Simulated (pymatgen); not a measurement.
# Simulated X-ray powder pattern of SiC

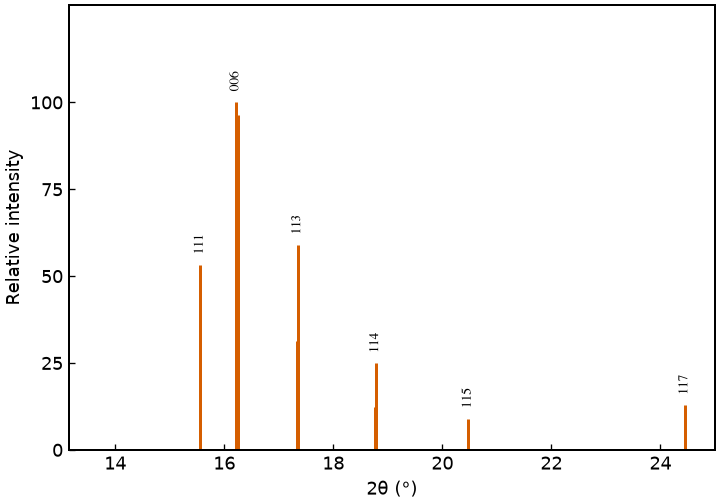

Moissanite 6O SiC in the orthorhombic space group Cmc2₁, with a = 3.078 Å, b = 5.335 Å and c = 15.122 Å. What is shown is a simulation from the crystal structure: Mo Kα radiation (0.7107 Å), from 1° to 25°, kinematic theory, a B factor of 0.4 Å². Lines under 0.5 % of the strongest are left out.

The strongest line is (006) at 2θ = 16.21°, which by Bragg's law belongs to a spacing of 2.520 Å. The next strongest, (112) at 16.25°, reaches 96 % of it. The first line, (021) at 15.55°, comes from the widest-spaced planes that reflect noticeably, 2.627 Å apart. h + k is even for every line, because the cell is C-centred. Eight lines reach a fifth of the strongest: (021), (111), (006), (022), (112), (023), (113) and (114).

The nine strongest lines:

```
2θ (°)  d (Å)  hkl  planes  relative intensity
 15.55  2.627  021       4                  29
 15.56  2.626  111       8                  53
 16.21  2.520  006       2                 100
 16.24  2.515  022       4                  51
 16.25  2.514  112       8                  96
 17.34  2.358  023       4                  31
 17.35  2.357  113       8                  59
 18.77  2.179  114       8                  25
 24.45  1.678  117       8                  13
```

Measured cost: 2.3 s on 1 thread of Arm Neoverse N1, shared host (pymatgen, X-ray powder pattern, SiC).
